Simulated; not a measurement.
# From LDA to G0W0: LaTaN2O (C2/m), part 2 of 3

Aim: the quasiparticle gap of LaTaN2O (C2/m), starting from LDA.

LDA, then G0W0 on it, plane waves, PAW. Known limits of the many-body steps: finite bands, screening cutoff and k mesh; no spin-orbit coupling in G0W0; large ε∞ on the G0W0 mesh.

So far. Step 2 (The LDA band structure): Over mesh and path the gap is 0.585 eV, from k = Γ to k = (-0.500, 0.500, 0.000). The least direct gap found is 0.771 eV, at k = (-0.500, -0.500, 0.500). The pressure in this cell is -11 GPa; the cell is kept.

**3. The quasiparticle correction**

G0W0 replaces the xc potential by a self-energy built once from the orbitals of the start. Levels are corrected in the window of bands that the input names, at points of the mesh.

This step: G0W0 on LDA, plane waves, PAW.

Input file input.yaml:

```yaml
crystal:
  lattice:
    - [3.983451, -4.035399, 0.0]
    - [3.983451, 4.035399, 0.0]
    - [-3.95767, 0.0, 4.150066]
  atoms:
    - { symbol: La, position: [0.249566, 0.249566, 0.506906] }
    - { symbol: La, position: [0.750434, 0.750434, 0.493094] }
    - { symbol: Ta, position: [0.0, 0.5, 0.0] }
    - { symbol: Ta, position: [0.5, 0.0, 0.0] }
    - { symbol: "N", position: [0.2312, 0.7688, 0.5] }
    - { symbol: "N", position: [0.325549, 0.325549, 0.031479] }
    - { symbol: "N", position: [0.7688, 0.2312, 0.5] }
    - { symbol: "N", position: [0.674451, 0.674451, 0.968521] }
    - { symbol: O, position: [0.810894, 0.189106, 0.0] }
    - { symbol: O, position: [0.189106, 0.810894, 0.0] }
kpoints:
  mp_grid: { grid: [4, 4, 4] }
hamiltonian:
  xc: lda
scf:
  occupations: { method: fixed }
gw:
  n_empty_bands: 731
  ecut_chi: 180.0
  qp_bands: [v3, c3]
  qp_kpoints: band_edges
  screening: { model: contour_deformation }
```

The run is started by

```
$ dft run input.yaml --threads 3 --pin off --max-ram 92160MiB --backend cuda --events-out ev --progress --plain --runs-dir out --devices 1 --max-vram 13GiB
```

Numbers of over 12 decimals in the logs are rounded to 6 here.

Log:

```text
GPUs: using 1 of 1 available (devices: 1).
[...]
GPU FFT provider: cuFFT
GPU libraries: cuBLAS 13.8.2, cuFFT 12.4.0, cuSOLVER 12.3.4
Crystal: 10 atoms, lattice volume = 133.423 Å³
Basis set: ecut = 420 eV, 2631 PW (Γ)
Bands: 50, of which v1, the nominal top of the filled ones, is band 40 counted from 1 (39 counted from 0)
Symmetry: 4 space group operations
[...]
k-points: 24 of 64
[...]
GPU buffer pool allocated for 64000 grid points (all kernels)
[...]
SCF iter   1: F=—  HF=-34139.031156 eV  |F-HF|=—  |Δ(HF+E_count)|=         —  Δρ=1.35e-2  dr2=2.35e-1  ethr=1.77e-3  ⟨swp⟩=3.8  Hψ=4070  notcnv=0  defer=177
[...]
SCF iter   8: F=-34138.980215 eV  HF=-34138.980215 eV  |F-HF|=1.86e-9  |Δ(HF+E_count)|=  9.82e-10  Δρ=2.05e-6  dr2=7.40e-9  ethr=1.25e-10  ⟨swp⟩=14.7  Hψ=4932  notcnv=0
SCF 1 converged in 8 iterations: F = -34138.980215 eV  dr2 = 7.40e-9
[...]
NSCF: frozen V_eff on 24 k-points, pencils in batches of 32, up to order 200
the band table was solved once the SCF had ended and its energy, with any forces and stress, was formed, with the checks that follow a solve (4855 applications of the Hamiltonian). They found nothing against the state; the energy, forces and stress were not computed again (output.eigenvalues in the input reference)
[...]
NSCF: frozen V_eff on 24 k-points
G₀W₀ screening: q 1/24
[... further progress lines ...]
[...]
SCF converged after 8 iterations
Free energy (F): -34138.980215 eV
[...]
Internal energy: -34138.980215 eV  (E = F + TS)
E sigma→0 (E₀):  -34138.980215 eV
Fermi energy:    13.285472 eV
[...]
--- Band table (eV; the first three rows and the last of 24) ---
  k-point 0: bands = [... 36 lower, 12.4351, 12.7293, 12.8786, 13.2855, 14.0539, 14.1727, 14.1770, 15.3033, ... 6 higher]
  k-point 1: bands = [... 36 lower, 11.9452, 12.1826, 12.4987, 12.8604, 14.2273, 15.2404, 15.2473, 15.7337, ... 6 higher]
  k-point 2: bands = [... 36 lower, 12.0408, 12.1144, 12.3807, 12.6866, 14.2945, 15.6906, 16.0305, 16.1491, ... 6 higher]
  k-point 23: bands = [... 36 lower, 11.1135, 13.0621, 13.1103, 13.2406, 14.0035, 15.7359, 15.8306, 16.2317, ... 6 higher]
--- G₀W₀: contour deformation, 8 samples at zero and on the imaginary axis and 1 off it, 64 q-points, 731 empty bands' worth ---
  eigenvalues of the whole cell's RPA ε∞ on this k-mesh (on a slab, of 1 + 4πα/V) = 8.7086, 16.6559, 21.3916; static W/v taken at q = 0 is 0.068064
  gw.qp_kpoints: band_edges: 22 of 24 stored k-points solved, in 2 passes; an edge of the gap read off the rows below is read off those points alone
    valence top: of the k-points left out ik 4 came nearest to being solved in a further pass, in band 40 (counted from 1, as in the quasiparticle table): it holds the edge there only if its correction is more favourable than any solved in that band by at least 0.630 eV; those differ by 0.218 eV
    conduction bottom: of the k-points left out ik 4 came nearest to being solved in a further pass, in band 43 (counted from 1, as in the quasiparticle table): it holds the edge there only if its correction is more favourable than any solved in that band by at least 1.790 eV; those differ by 1.669 eV
  `?` marks the rows in doubt; gw_qp.tsv's column doubts and the gw_qp event give each row's grounds
    ik  band        ε_KS         Σx   Σc(E_QP)       V_xc       Z   E_QP_lin       E_QP  E_QP is
     0    38     12.7293   -20.7163     2.3375   -18.3319  0.7209    12.6823    12.6824  root
     0    39     12.8786   -20.7868     2.3419   -18.3727  0.7259    12.8062    12.8064  root
     0    40     13.2855   -21.8950     2.5384   -19.2668  0.7270    13.1954    13.1956  root
     0    41     14.0539   -13.1023    -4.1843   -17.8341  0.7644    14.6153    14.6014  root
     0    42     14.1727   -13.3394    -4.1800   -18.1598  0.7520    14.8374    14.8131  root
     0    43     14.1770   -12.8471    -4.6198   -18.0651  0.7631    14.7944    14.7752  root
     1    38     12.1826   -20.5738     2.6334   -17.8589  0.7139    12.1008    12.1011  root
     1    39     12.4987   -22.1839     2.8085   -19.2540  0.7268    12.3768    12.3773  root
     1    40     12.8604   -20.1436     2.2036   -17.9261  0.7167    12.8466    12.8466  root
     1    41     14.2273   -12.8599    -4.9099   -18.4485  0.7626    14.9390    14.9060  root
     1    42     15.2404   -13.2614    -5.0428   -19.2077  0.7428    16.1693    16.1439  root
     1    43     15.2473   -13.5008    -5.4295   -19.9690  0.7370    16.3150    16.2860  root
     2    38     12.1144   -22.6031     3.2577   -19.1174  0.7239    11.8844    11.8865  root
     2    39     12.3807   -23.1151     3.2237   -19.7026  0.7265    12.1906    12.1919  root
     2    40     12.6866   -20.1795     2.4022   -17.6634  0.7176    12.5723    12.5727  root
     2    41     14.2945   -13.2533    -5.0913   -19.1621  0.7591    15.1344    15.1120  root
     2    42     15.6906   -15.6747    -6.0807   -23.2061  0.7177    17.1722    17.1414  root
     2    43     16.0305   -17.1167    -7.8176   -27.2013  0.6941    18.4019    18.2974  root ?
     3    38     12.2495   -20.6467     2.4102   -18.1795  0.7174    12.1925    12.1926  root
     3    39     12.7484   -20.8360     2.3824   -18.4295  0.7177    12.7243    12.7243  root
     3    40     12.9148   -20.7839     2.3308   -18.4370  0.7184    12.8987    12.8987  root
     3    41     14.5400   -12.3171    -4.7974   -17.7709  0.7568    15.2251    15.1964  root
     3    42     14.7862   -12.8250    -4.5628   -18.0309  0.7554    15.4554    15.4293  root
     3    43     14.9716   -13.3525    -4.9474   -19.0133  0.7478    15.7311    15.6850  root
     6    38     12.2771   -21.1572     2.5356   -18.5466  0.7184    12.2019    12.2021  root
     6    39     12.5498   -19.9805     2.2483   -17.7327  0.7136    12.5503    12.5503  root
     6    40     12.8198   -20.6442     2.3386   -18.2558  0.7199    12.7699    12.7700  root
     6    41     14.7155   -13.4330    -4.7907   -18.9515  0.7476    15.4972    15.4434  root
     6    42     14.7844   -12.5762    -4.6407   -17.8636  0.7554    15.4578    15.4311  root
     6    43     15.0091   -13.4145    -4.8731   -18.9835  0.7483    15.7441    15.7050  root
     7    38     11.9858   -20.6453     2.5961   -17.9882  0.7132    11.9247    11.9249  root
     7    39     12.5527   -20.3041     2.3860   -17.9036  0.7113    12.5382    12.5382  root
     7    40     12.8212   -20.5712     2.4496   -18.0599  0.7160    12.7594    12.7596  root
     7    41     15.4695   -12.3485    -5.8268   -19.2472  0.7402    16.5712    16.5414  root
     7    42     15.6365   -12.5721    -6.0318   -19.7950  0.7373    16.8555    16.8275  root
     7    43     15.7207   -13.8110    -6.1090   -21.2038  0.7289    17.0329    17.0045  root
     8    38     12.3587   -20.5393     2.5143   -17.9393  0.7139    12.2728    12.2731  root
     8    39     12.4191   -21.5439     2.6253   -18.7829  0.7262    12.2828    12.2834  root
     8    40     12.6361   -20.5750     2.4691   -18.0748  0.7142    12.6049    12.6050  root
     8    41     14.8956   -13.8686    -4.9933   -19.7412  0.7453    15.7999    15.7749  root
     8    42     15.5450   -14.3493    -5.3721   -20.7841  0.7312    16.6332    16.6077  root
[...]
13    42     15.0495   -13.8255    -4.9573   -19.5231  0.7409    15.8553    15.7898  root ?
[...]
22    38     11.9253   -20.5946     2.7889   -17.7157  0.7001    11.8350    11.8353  root
    22    39     12.3896   -21.8871     2.6889   -19.0627  0.7292    12.2534    12.2540  root
    22    40     12.8250   -19.9780     2.3672   -17.5364  0.7155    12.7504    12.7506  root
    22    41     15.4770   -14.4337    -5.9593   -21.6862  0.7252    16.7959    16.7702  root
    22    42     15.6500   -14.9641    -5.6160   -21.7641  0.7246    16.8608    16.8340  root
    22    43     15.8748   -15.1579    -5.8487   -22.2231  0.7214    17.1201    17.0914  root
    23    38     13.0621   -21.7482     2.5913   -19.0269  0.7287    12.9316    12.9321  root
    23    39     13.1103   -22.0683     2.7034   -19.2235  0.7280    12.9683    12.9690  root
    23    40     13.2406   -19.9923     2.2014   -17.7550  0.7184    13.2046    13.2046  root
    23    41     14.0035   -13.4265    -4.6696   -18.9062  0.7635    14.8349    14.8136  root
    23    42     15.7359   -13.8012    -5.5790   -20.3651  0.7281    16.7508    16.7208  root
    23    43     15.8306   -14.5410    -5.4494   -20.8730  0.7292    16.7425    16.7133  root
```

Elapsed: 2.3 min, on 1 × NVIDIA H100 80GB HBM3 (shared by 6 runs) with 3 threads of AMD EPYC 7R13 (Zen 3), shared host; peak memory 4.2 GiB; 4.2 min of CPU time.

Numbers from this step:

- bands summed: 771
- RPA ε∞ on this mesh (eigenvalues): 8.709, 16.66, 21.39
- plane waves in the screening matrix: 733
- q-points in the mesh: 64
- G0W0 gap over the corrected points: 1.397 eV
- k of the valence top: -0.5, -0.5, -0.5
- k of the conduction bottom: 0, 0, 0
- starting gap on the mesh: 0.5775 eV
- Z at the valence top: 0.7184
- Z at the conduction bottom: 0.7644
- least direct G0W0 gap over the corrected points: 1.406 eV

Over 22 of 24 irreducible mesh points the G0W0 gap is 1.397 eV, from k = (-0.500, -0.500, -0.500) to k = Γ. The LDA gap of this run on the mesh is 0.578 eV. Other states bound it: the two that bound the G0W0 gap lie 0.813 eV apart in LDA, so state for state the correction is 1.397 − 0.813 = +0.584 eV, while gap against gap it is 1.397 − 0.578 = +0.819 eV. The start of this run differs from the step before in mesh (6×6×6 and 4×4×4). The program marks 2 of the 132 corrected levels as in doubt (energies apart, Σc rises), neither edge state among them.

Labels follow the order of the start: v1 is the top filled band, c1 the lowest empty one; levels that stay degenerate share a row, the window can cut a multiplet, doubted levels are not marked in this list, bands outside the window were not corrected, and the list may be a part of the corrected levels. Levels before and after the correction, in eV, zero at the valence-band top of each column:

```csv
,conduction bottom,valence top
Kohn-Sham,0.58,0.00
G0W0,1.40,0.00
```

```csv
,level,occupation,energy (eV)
Kohn-Sham,Γ v3,2,-0.556
Kohn-Sham,Γ v2,2,-0.407
Kohn-Sham,Γ v1,2,0.000
Kohn-Sham,Γ c1,0,0.768
Kohn-Sham,Γ c2,0,0.887
Kohn-Sham,Γ c3,0,0.891
Kohn-Sham,(-0.5 -0.5 -0.5) v3,2,-0.223
Kohn-Sham,(-0.5 -0.5 -0.5) v2,2,-0.175
Kohn-Sham,(-0.5 -0.5 -0.5) v1,2,-0.045
Kohn-Sham,(-0.5 -0.5 -0.5) c1,0,0.718
Kohn-Sham,(-0.5 -0.5 -0.5) c2,0,2.450
Kohn-Sham,(-0.5 -0.5 -0.5) c3,0,2.545
G0W0,Γ v3,2,-0.522
G0W0,Γ v2,2,-0.398
G0W0,Γ v1,2,-0.009
G0W0,Γ c1,0,1.397
G0W0,Γ c2,0,1.608
G0W0,Γ c3,0,1.571
G0W0,(-0.5 -0.5 -0.5) v3,2,-0.272
G0W0,(-0.5 -0.5 -0.5) v2,2,-0.236
G0W0,(-0.5 -0.5 -0.5) v1,2,0.000
G0W0,(-0.5 -0.5 -0.5) c1,0,1.609
G0W0,(-0.5 -0.5 -0.5) c2,0,3.516
G0W0,(-0.5 -0.5 -0.5) c3,0,3.509
```

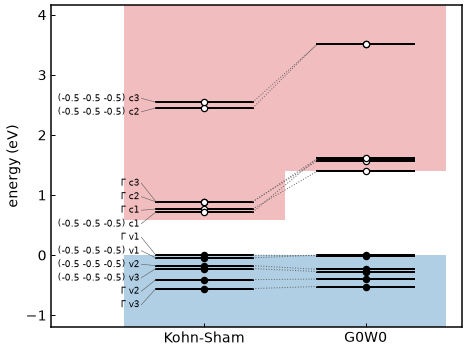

Levels before and after the correction. Shaded: valence and conduction bands. Filled marks are occupied levels, open marks empty ones.

The parts of the quasiparticle energy for the two states that bound the G0W0 gap, in eV on the run's own scale (QP = start + Σx + Σc − Vxc, with Σc at the quasiparticle energy):

```csv
edge,k,band,start,Σx,Σc,Vxc,Z,QP
valence top,"(-0.500, -0.500, -0.500)",40,13.241,−19.992,2.201,−17.755,0.718,13.205
conduction bottom,Γ,41,14.054,−13.102,−4.184,−17.834,0.764,14.601
```

(Part 2 of 3 ends here.)

[Paths, hosts, dates, memory and timing lines, banners, echoed tables and standing remarks are left out of the program output.]

[Logs are printed without paths, hosts, clocks, repeated set-up lines and the standing remarks that a program may print on its own settings, such as how far it seeks lower states.]

[Runs of the session that timed out or met a known fault of the program may be left out.]

[Cells called generated may have been cut or substituted from an entry of the Crystallography Open Database or the Materials Project.]

[Hosts, paths, dates, database ids (printed as entryN), source tags and the programs' standing remarks are cut or masked in the printed files.]

[Where an RPA ε∞ is given, it is that of the G0W0 mesh and is not shown converged in it. Names of k-points follow the symmetry that the program found, which can be lower than the space group named. Band edges on a path are those of the sampled points; other points can move an edge, and change direct to indirect where valleys lie close.]

[Hybrid gaps are those of their k-mesh and are not shown converged in it.]
